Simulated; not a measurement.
# V_Mg-V_O in MgO (Fm-3m), charge 0, part 2 of 2

Wanted: the geometry of V_Mg-V_O at charge 0 in MgO (Fm-3m), and the states that it brings. We take a cell of 54 host atoms with 1 Mg and 1 O taken out.

Plane-wave PAW DFT, r2SCAN and PBEsol; relaxation and single points of a defect supercell.

So far: Set-up; Relaxing the atoms, r2SCAN.

## 3. Levels and charges at this geometry

Level of this step: plane-wave PAW DFT, r2SCAN; single point of a neutral defect supercell on the structure relaxed with r2SCAN.

The relaxed structure is kept and the sampling changed to a 2×2×2 shifted mesh. This run also reports how far each state near the gap is spread, and the spin density at the nuclei.

The sampling is now a 2×2×2 shifted mesh.

Contents of q0_M2.point/input.yaml:

```yaml
crystal:
  checkpoint: "../q0_M2.relax.run"
  host: checkpoint
basis:
  ecutwfc: 500
  xc_grid: 2
hamiltonian:
  xc: r2scan
kpoints:
  mp_grid: { grid: [2, 2, 2], shift: [0.5, 0.5, 0.5] }
magnetization:
  spin_polarized: true
  initial_magnetization: 2
  spin_locking: { lock_magnetization: hard }
scf:
  occupations: { method: fermi_dirac, width: 0.01 }
  max_iter: 80
output:
  forces: true
  eigenvalues: true
  charged_corrections:
    epsilon: 3.23
    static_epsilon: 10.09
    defect_position: [0.583333, 0.583333, 0.416667]
  eigenstates: { localisation: true }
  populations: true
  efg: {}
  band_densities: [{ bands: [v1, v1] }, { bands: [c1, c1] }]
  write_density: true
  write_potential: true
  volumetric_format: npy
  elf: true
checkpoint:
  read: "../q0_M2.relax.run"
  write: "../q0_M2.point.run"
  compress: false
  write_wavefunctions: false
  write_every: 100000
```

Run with:

```console
$ dft run input.yaml --threads 4 --pin off --max-ram 7536MiB --backend cpu --events-out ev --progress --plain --runs-dir out
```

Numbers of over 12 decimals in the logs are rounded to 6 here.

The program printed:

```text
[...]
crystal.checkpoint: the structure is that of <dir>, a `relax` run, at its step 6: its result, under r2scan at a charge of 0 e; 52 atoms read, 0 with a starting moment; crystal.structure_sha256 for this input is
[...]
Crystal: 52 atoms, lattice volume = 501.666 Å³
Basis set: ecut = 500 eV, 12675 PW (Γ), exchange–correlation on 144×144×144 points (8 copies of the dense FFT grid, shifted against one another)
Bands: 261, of which v1, the nominal top of the filled ones, is band 208 counted from 1 (207 counted from 0)
Symmetry: 1 space group operations
[...]
k-points: 4 of 8 (time reversal used)
[...]
Stability of the state it starts from, as read at its close in the collinear treatment: not read, because the mixer in use, unlike msr1, does not test its closes by its own steps (another_mixer); its run was given moments
Starting moments: Σ|m| = 2 μB on 52 of 52 sites; this step starts from the density that it was given
[...]
SCF iter   1: F=—  HF=-64949.843581 eV  |F-HF|=—  |Δ(HF+E_count)|=         —  Δρ=6.56e-3 (↑1.04e-3 ↓6.56e-3)  dr2=2.61e-1  dr2_τ=4.77e-3  dr2_m=5.07e-2  M=2.000 μB ∫|m|=2.187 μB  β_m=1.20  ethr=6.30e-5  ⟨swp⟩=5.5  Hψ=12031  notcnv=0
[...]
spin=Collinear: Kerker preconditioning applied to the charge; magnetization (m = ρ↑ − ρ↓) channel mixes plain (no charge-response kernel on spin).
SCF iter   2: F=—  HF=-64949.841219 eV  |F-HF|=—  |Δ(HF+E_count)|=   2.36e-3  Δρ=3.84e-3 (↑2.30e-3 ↓3.84e-3)  dr2=2.71e-1  dr2_τ=7.32e-4  dr2_m=3.74e-3  M=2.000 μB ∫|m|=2.177 μB  β_m=1.20  ethr=6.28e-5  ⟨swp⟩=3.5  Hψ=3264  notcnv=0  κ⁻¹=1.0e0(r=1)
[...]
SCF iter  29: F=-64949.835860 eV  HF=-64949.835860 eV  |F-HF|=5.20e-9  |Δ(HF+E_count)|=   2.02e-9  Δρ=8.82e-7 (↑3.05e-7 ↓8.82e-7)  dr2=7.14e-9  dr2_τ=9.77e-11  dr2_m=6.78e-10  M=2.000 μB ∫|m|=2.170 μB  ethr=4.53e-12  ⟨swp⟩=6.5  Hψ=8885  notcnv=0
SCF 1 converged in 29 iterations: F = -64949.835860 eV  dr2 = 7.14e-9
[...]
this state was not tested for a lower state beside it, because the mixer in use, unlike msr1, does not test its closes by its own steps (another_mixer; see scf.mixing.algorithm and scf.lower_state_search)
SCF converged after 29 iterations
Magnetization: 2.0000 μB (209.0000 up, 207.0000 down)
Absolute magnetization: 2.1683 μB (∫|ρ↑−ρ↓|, with the PAW one-centre terms)
[...]
Per-site moments (μB) at R_I (Å): [(0.000893256, 0.840364), (0.031428, 0.863701), (0.000167471, 0.863701), [... 49 left out ...]
Free energy (F): -64949.835860 eV
[...]
Internal energy: -64949.830993 eV  (E = F + TS)
E sigma→0 (E₀):  -64949.833426 eV
Entropy (-TS):   -0.004866 eV (-0.094 meV/atom)
Fermi energy:    8.562332 (↑ 11.748960, ↓ 7.350711) eV
[...]
--- Forces (eV/Å), atoms counted from 1 ---
  atom   1  Mg    -0.08746439    -0.03898427    -0.07232198
  atom   2  O      0.02862511    -0.03939939    -0.00704526
  [... 18 atoms left out ...]
  atom  21  Mg    -0.00758444    -0.06702424     0.02316043
  [... 9 atoms left out ...]
  atom  31  O     -0.00593930     0.06246187    -0.00227503
  atom  32  Mg     0.00509084     0.00782344    -0.05599682
  atom  33  O     -0.13250585    -0.05809828    -0.02045905
  atom  34  Mg     0.01379812     0.01505135    -0.08664566
  [... 8 atoms left out ...]
  atom  43  O      0.07782527     0.02810860    -0.03682613
  atom  44  Mg     0.07107812     0.00699857    -0.07100005
  atom  45  O     -0.07357296    -0.06364335     0.00916364
  atom  46  Mg     0.00949890     0.03115940     0.01670773
  [... 1 atom left out ...]
  atom  48  Mg    -0.05794639    -0.05718709     0.00560293
  [... 4 atoms left out ...]
  max |Σ_I F_I| component: 2.25e-2 eV/Å
--- PAW observables at the nuclei: V_zz in 10²¹ V/m², potentials from the cell's mean, atoms counted from 1 ---
  [... 40 lines on atoms farther from the defect left out ...]
  atom  21  Mg V_zz =    -0.394323   η = 0.1919   by run symmetry: allowed
            electrostatic potential = -1105.146364 V   contact ρ = 7782.029511 e/Å³   contact ρ_s (e/Å³): all electrons -0.036006, valence -0.035329
  [... 18 lines on atoms farther from the defect left out ...]
  atom  31  O  V_zz =    -0.912163   η = 0.6561   by run symmetry: allowed
[...]
atom  32  Mg V_zz =    +1.330110   η = 0.4799   by run symmetry: allowed
[...]
atom  33  O  V_zz =    +0.958854   η = 0.9539   by run symmetry: allowed
[...]
atom  34  Mg V_zz =    +1.373474   η = 0.2850   by run symmetry: allowed
[...]
atom  43  O  V_zz =    -0.813192   η = 0.3428   by run symmetry: allowed
[...]
atom  44  Mg V_zz =    +1.330445   η = 0.4732   by run symmetry: allowed
[...]
atom  45  O  V_zz =    +2.532937   η = 0.3743   by run symmetry: allowed
[...]
atom  46  Mg V_zz =    +1.369444   η = 0.3356   by run symmetry: allowed
[...]
atom  48  Mg V_zz =    -0.342882   η = 0.3169   by run symmetry: allowed
[...]
--- Band table (eV; the first three rows and the last of 8) ---
[...]
[... further k-points left out ...]
--- Löwdin populations: 52 sites ---
  site symbol       q [e]    m [muB]
     0     Mg      8.4337    -0.0041
     1      O      7.4004     0.0342
  [... 18 atoms left out ...]
    20     Mg      8.4329    -0.0019
  [... 9 atoms left out ...]
    30      O      7.3686     0.1131
    31     Mg      8.5149     0.0883
    32      O      7.3660     0.1182
    33     Mg      8.5147     0.0877
  [... 8 atoms left out ...]
    42      O      7.3719     0.1082
    43     Mg      8.5128     0.0858
    44      O      7.3314     0.1707
    45     Mg      8.5153     0.0892
  [... 1 atom left out ...]
    47     Mg      8.4336    -0.0019
  [... 4 atoms left out ...]
  spilling = 0.009329 (of n_electrons = 416.000000)
--- Band densities, each state counted as filled ---
  window                                       electrons  max residual (eV)  cut levels
  bands: [v1, v1]                    1.000000 + 1.000000             7.3e-7           0
  bands: [c1, c1]                    1.000000 + 1.000000             1.4e-4           0
```

Elapsed: 4.1 min, on 4 threads of Arm Neoverse V2, shared host; peak memory 3.9 GiB.

Reading the cycles: dr2 is the Hartree energy of the density residual (eV), the measure of convergence; HF is the Harris–Foulkes estimate of the energy, which meets the free energy F at convergence.

Under r2SCAN at a 2×2×2 shifted mesh the largest force component on this structure is 0.15 eV/Å, so it isn't at rest in these settings.

States next to the filling edge at the first k-point, on the run's own zero (eigenstates.tsv). The participation number counts the atoms that a state is spread over, of 52; bands count from 0.

| spin | band | energy (eV) | occupation | participation | largest share on | share |
| --- | --- | --- | --- | --- | --- | --- |
| down | 201 | 6.856 | 1.00 | 19.5 | O47 | 0.12 |
| down | 202 | 6.904 | 1.00 | 18.9 | O47 | 0.10 |
| down | 203 | 6.926 | 1.00 | 21.8 | O45 | 0.09 |
| down | 204 | 7.066 | 1.00 | 13.6 | O49 | 0.16 |
| down | 205 | 7.301 | 0.99 | 12.1 | O31 | 0.16 |
| down | 206 | 7.353 | 0.46 | 10.0 | O33 | 0.21 |
| down | 207 | 7.410 | 0.00 | 7.0 | O49 | 0.31 |
| down | 208 | 11.416 | 0.00 | 11.8 | Mg28 | 0.13 |
| down | 209 | 13.920 | 0.00 | 49.5 | Mg28 | 0.03 |
| down | 210 | 15.150 | 0.00 | 33.5 | Mg34 | 0.06 |
| down | 211 | 15.485 | 0.00 | 18.6 | Mg46 | 0.10 |
| up | 203 | 6.818 | 1.00 | 17.6 | O35 | 0.12 |
| up | 204 | 6.842 | 1.00 | 24.9 | O47 | 0.07 |
| up | 205 | 7.004 | 1.00 | 10.7 | O31 | 0.16 |
| up | 206 | 7.114 | 1.00 | 26.6 | O35 | 0.06 |
| up | 207 | 7.147 | 1.00 | 24.5 | O31 | 0.07 |
| up | 208 | 9.548 | 1.00 | 10.5 | Mg28 | 0.15 |
| up | 209 | 13.720 | 0.00 | 50.3 | Mg34 | 0.03 |
| up | 210 | 14.752 | 0.00 | 19.5 | Mg34 | 0.10 |
| up | 211 | 14.909 | 0.00 | 12.8 | Mg46 | 0.13 |
| up | 212 | 15.383 | 0.00 | 23.0 | Mg28 | 0.12 |
| up | 213 | 15.881 | 0.00 | 46.0 | Mg34 | 0.04 |

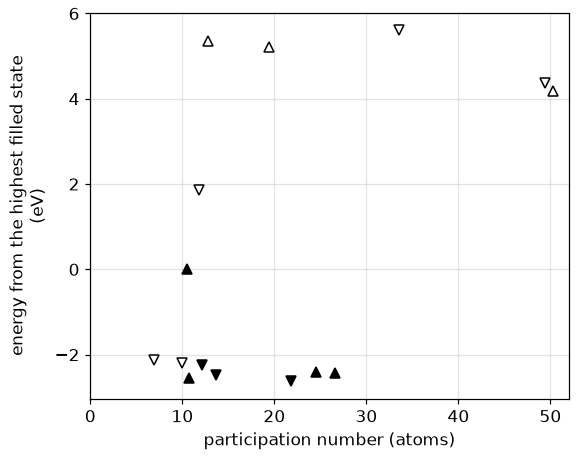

States next to the filling edge at the first k-point: energy against spread. Filled marks are occupied, open marks empty; triangles up and down are the spins.

Valence electrons by atom (Löwdin), nearest atoms first, with the excess over far atoms of the same element, which can also hold differences between inequivalent host sites (the log counts sites from 0):

| atom | distance from the centre (Å) | electrons | excess |
| --- | --- | --- | --- |
| Mg32 | 2.39 | 8.515 | 0.076 |
| Mg46 | 2.40 | 8.515 | 0.077 |
| Mg44 | 2.40 | 8.513 | 0.074 |
| Mg34 | 2.41 | 8.515 | 0.076 |
| O45 | 2.45 | 7.331 | -0.077 |
| O31 | 2.45 | 7.369 | -0.040 |
| O43 | 2.45 | 7.372 | -0.037 |
| O33 | 2.47 | 7.366 | -0.043 |

The largest moments in the atoms' spheres: O49 0.21, O45 0.15, O33 0.11, O31 0.10, O43 0.10, O41 0.06 μB.

Isotropic hyperfine couplings from the contact spin densities (Fermi contact term with core polarisation, no dipolar part), the largest:

| atom | isotope | distance from the centre (Å) | contact spin density (e/Å³) | A (MHz) |
| --- | --- | --- | --- | --- |
| O45 | 17O | 2.45 | 0.253 | -11.4 |
| O22 | 17O | 3.74 | 0.239 | -10.7 |
| O10 | 17O | 3.75 | 0.236 | -10.6 |
| O12 | 17O | 3.76 | 0.235 | -10.6 |
| O24 | 17O | 3.75 | 0.234 | -10.5 |
| Mg28 | 25Mg | 3.20 | 0.517 | -10.5 |
| O49 | 17O | 3.25 | 0.220 | -9.9 |
| O33 | 17O | 2.47 | 0.196 | -8.8 |
| O31 | 17O | 2.45 | 0.196 | -8.8 |
| O43 | 17O | 2.45 | 0.187 | -8.4 |

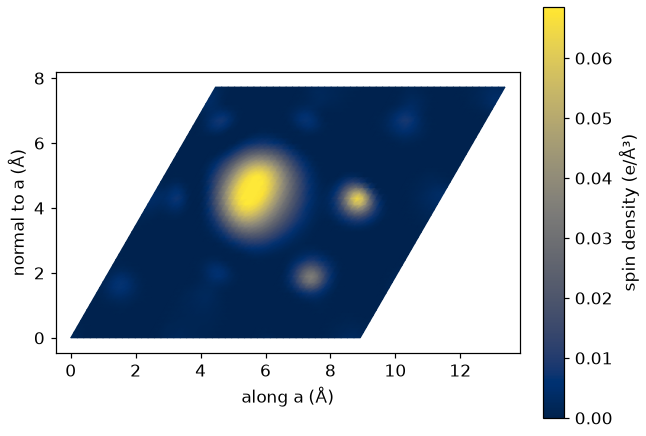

Spin density in the ac plane at fractional y = 0.583, through the centre.

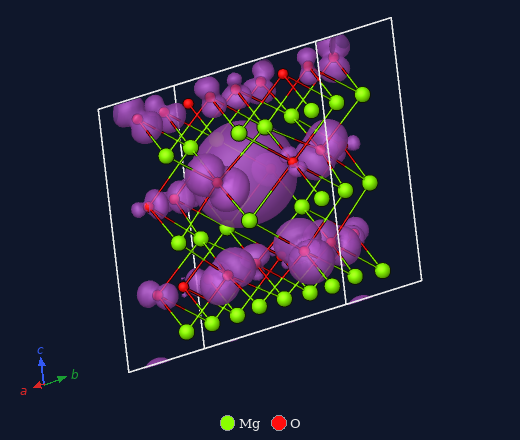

Surface of spin density = 0.019 e/Å³, which holds about 70 % of the integral of its size.

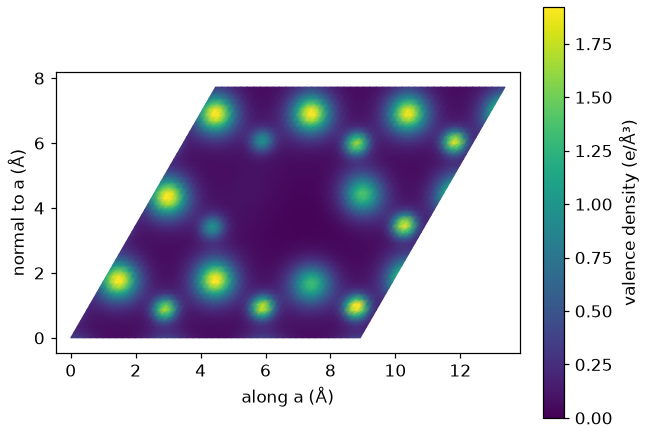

Valence density in the ac plane at fractional y = 0.583, through the centre. It is the smooth field of the valence electrons, not physical close to the nuclei.

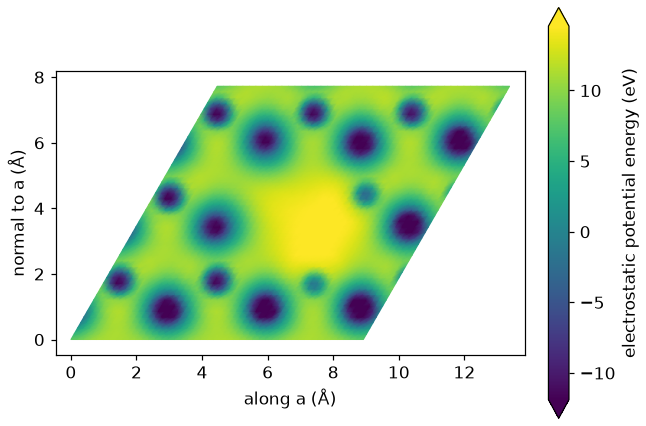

Electrostatic potential energy in the ac plane at fractional y = 0.583, through the centre. With pseudopotentials it is smooth inside the atoms' cores, unlike the true potential.

## 4. Single point, PBEsol

PBEsol on the same structure is run to see how far the result rests on the functional, though not on the errors that semilocal functionals share; the sampling changes too, to one point at (¼, ¼, ¼), so differences hold both changes. This run also reports how far each state near the gap is spread, and the spin density at the nuclei.

The sampling is now one point at (¼, ¼, ¼).

q0_M2.pbesol/input.yaml, as its differences from q0_M2.point/input.yaml of step 3:

```diff
@@ -4,8 +4,8 @@
 basis:
-  ecutwfc: 500
+  ecutwfc: 420
   xc_grid: 2
 hamiltonian:
-  xc: r2scan
+  xc: pbesol
 kpoints:
-  mp_grid: { grid: [2, 2, 2], shift: [0.5, 0.5, 0.5] }
+  mp_grid: { grid: [1, 1, 1], shift: [0.25, 0.25, 0.25] }
 magnetization:
@@ -33,4 +33,3 @@
 checkpoint:
-  read: "../q0_M2.relax.run"
-  write: "../q0_M2.point.run"
+  write: "../q0_M2.pbesol.run"
   compress: false
```

The program printed:

```text
[...]
Crystal: 52 atoms, lattice volume = 501.666 Å³
Basis set: ecut = 420 eV, 9841 PW (Γ), exchange–correlation on 120×120×120 points (8 copies of the dense FFT grid, shifted against one another)
Bands: 261, of which v1, the nominal top of the filled ones, is band 208 counted from 1 (207 counted from 0)
Symmetry: 1 space group operations
[...]
k-points: 1
[...]
Starting moments: Σ|m| = 2 μB on 2 of 52 sites
[...]
SCF iter   1: F=—  HF=-64367.074805 eV  |F-HF|=—  |Δ(HF+E_count)|=         —  Δρ=3.90e-2 (↑3.90e-2 ↓3.88e-2)  dr2=1.67e1  dr2_m=6.90e-1  M=2.000 μB ∫|m|=2.175 μB  β_m=0.30  ethr=3.10e-3  ⟨swp⟩=6.0  Hψ=2238  notcnv=0  defer=7
[...]
--- Band table (eV) ---
[...]
--- Löwdin populations: 52 sites ---
  site symbol       q [e]    m [muB]
     0     Mg      8.4683    -0.0028
     1      O      7.3568     0.0359
  [... 18 atoms left out ...]
    20     Mg      8.4685    -0.0001
  [... 9 atoms left out ...]
    30      O      7.3391     0.0851
    31     Mg      8.5530     0.0948
    32      O      7.3339     0.1046
    33     Mg      8.5487     0.0916
  [... 8 atoms left out ...]
    42      O      7.3434     0.0785
    43     Mg      8.5511     0.0925
    44      O      7.3005     0.1558
    45     Mg      8.5492     0.0930
  [... 1 atom left out ...]
    47     Mg      8.4699    -0.0000
  [... 4 atoms left out ...]
  spilling = 0.009703 (of n_electrons = 416.000000)
--- Band densities, each state counted as filled ---
  window                                       electrons  max residual (eV)  cut levels
  bands: [v1, v1]                    1.000000 + 1.000000             1.1e-8           0
  bands: [c1, c1]                    1.000000 + 1.000000             1.9e-4           0
[key lines of the parts left out:]
SCF converged after 22 iterations
Magnetization: 2.0000 μB (209.0000 up, 207.0000 down)
Free energy (F): -64365.245798 eV
Fermi energy:    8.707422 (↑ 11.417614, ↓ 7.663211) eV
```

Run time: 34 s. Hardware: 4 threads; peak memory 1.7 GiB.

Under PBEsol at one point at (¼, ¼, ¼) the largest force component on this structure is 0.15 eV/Å, so it isn't at rest in these settings.

The largest moments in the atoms' spheres: O49 0.18, O45 0.13, O33 0.09, O31 0.07, O43 0.06, O41 0.06 μB.

Isotropic hyperfine couplings from the contact spin densities (Fermi contact term with core polarisation, no dipolar part), the largest:

| atom | isotope | distance from the centre (Å) | contact spin density (e/Å³) | A (MHz) |
| --- | --- | --- | --- | --- |
| O24 | 17O | 3.75 | 0.312 | -14.0 |
| O12 | 17O | 3.76 | 0.311 | -14.0 |
| O16 | 17O | 3.14 | 0.283 | -12.7 |
| O39 | 17O | 3.14 | 0.281 | -12.6 |
| O22 | 17O | 3.74 | 0.272 | -12.2 |

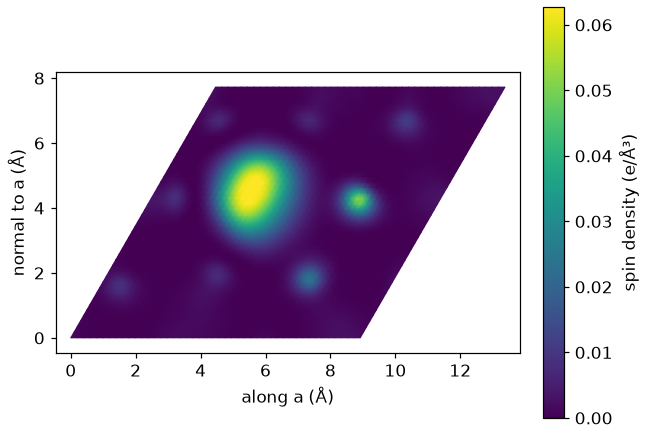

Spin density in the ac plane at fractional y = 0.583, through the centre.

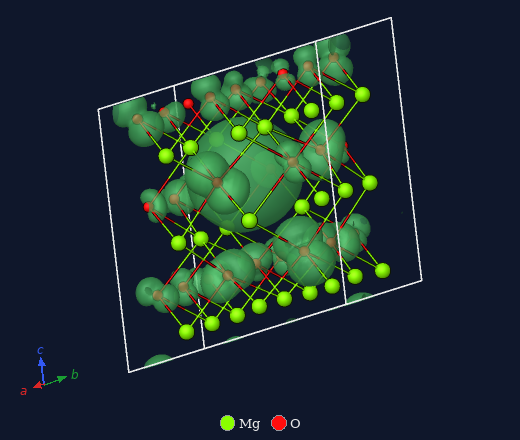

Surface of spin density = 0.015 e/Å³, which holds about 70 % of the integral of its size.

From the caveats of place-levels on the r2SCAN run of this state at a 2×2×2 shifted mesh, each cut to its opening words:

- charge 0 (2 μB): its alignment with the host at atomic sites is doubtful: the cell is too small to show whether the defect's potential has decayed: take a larger one
- charge 0 (2 μB): the far atoms show a dipole or second moment of the defect's charge, for which the correction takes or leaves out 1.138 eV: further moments aren't read, and [...]
- charge 0 (2 μB): its moments are held at its close (magnetization.spin_locking), by a field of 1.210 eV a Bohr magneton, and its energy and levels are of the state that this [...]
- charge 0 (2 μB): flagged: stability check not made

## 5. What came out

```
charge                                                                 : 0
total moment                                                           : 2.00 μB, locked in the input
energy over the lowest state of this charge, uncorrected               : 2.66 eV
energy gained in the first finished relaxation of this state as set up : 1.50 eV, from the randomly displaced start
largest displacement from the ideal sites (r2SCAN)                     : 0.13 Å
atoms nearest to the centre (r2SCAN)                                   : Mg 2.39, Mg 2.40, Mg 2.40, Mg 2.41, O 2.45, O 2.45, O 2.45, O 2.47 Å
states at the filling edge (r2SCAN, 2×2×2 shifted mesh)                : filled in part
largest moment in an atom's sphere (r2SCAN, 2×2×2 shifted mesh)        : 0.21 μB on O49
states at the filling edge (PBEsol, one point at (¼, ¼, ¼))            : filled in part
```

In words: At charge 0 the cell relaxes by 1.50 eV from its start (a figure that depends in part on that start) in its first finished relaxation; after the last one (r2SCAN) atoms stand up to 0.13 Å from the ideal sites. place-levels (r2SCAN) holds charge 0 at 0 μB (lowest) and 2 μB (2.66 eV over the lowest), and puts (+1/0) at -0.01 eV (with band filling) and (0/−1) at 3.03 eV above the valence top, with a gap of 5.68 eV. Another run of this charge, with another spin or start, lies 2.66 eV lower under r2SCAN at a 2×2×2 shifted mesh, so this is not the ground state. The energy fell by 1.502 eV from the randomly displaced start; against the sites as typed, O33 ends farthest off, by 0.13 Å, once the mean shift is taken out. Under r2SCAN at a 2×2×2 shifted mesh the largest force component on this structure is 0.15 eV/Å, so it isn't at rest in these settings. Under r2SCAN at a 2×2×2 shifted mesh, some levels at the filling edge are filled in part, under a smearing of 0.01 eV. Under PBEsol at one point at (¼, ¼, ¼), some levels at the filling edge are filled in part, under a smearing of 0.01 eV. Keep in mind (r2SCAN results): the images are only 8.9 Å apart; r2SCAN makes the gap too small and tends to spread out bound carriers; force components of up to 0.15 eV/Å remain in a run at the final settings.

[Logs are printed without paths, hosts, clocks, repeated set-up lines and the standing remarks that a program may print on its own settings, such as how far it seeks lower states.]

[Hosts, paths, dates, database ids (printed as entryN), source tags and the programs' standing remarks are cut or masked in the printed files.]

[A defect's name tells the site on which it was built; relaxed atoms can leave that site.]

[For some hosts the program warned that the k-mesh of the response run may be too coarse for force constants and the static dielectric constant; such warnings are not shown here.]
